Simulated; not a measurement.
# Structure of KMnF₃

KMnF₃ (space group Pm3̄m, No. 221), a = 4.182 Å. This is the relaxed structure, by PBEsol.

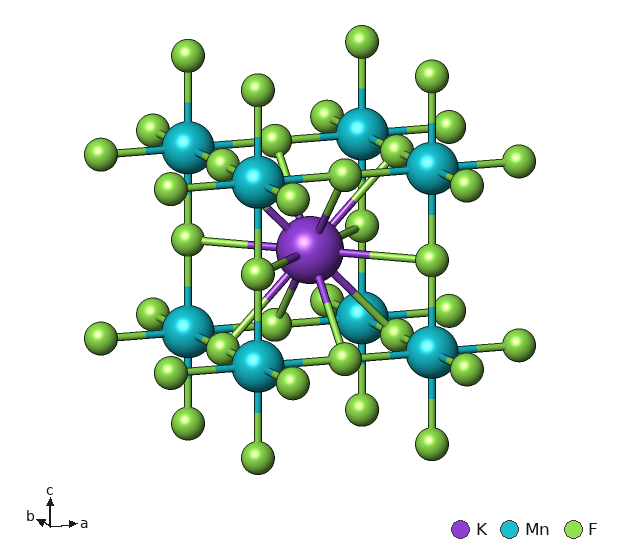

Atoms beyond the cell are drawn where they complete the neighbours of those inside.

**How many F atoms surround each K, and how are they arranged?** Twelve F, at the corners of a regular cuboctahedron, 2.96 Å away.

**How many F atoms surround each Mn, and how are they arranged?** Six F, at the corners of a regular octahedron, 2.09 Å away.

Run time: 6.9 s on 4 threads of Arm Neoverse V1, shared host (cell relaxation, PBEsol, spin-polarised, KMnF3, 5 atoms, k-mesh 6×6×6, cutoff 420 eV).
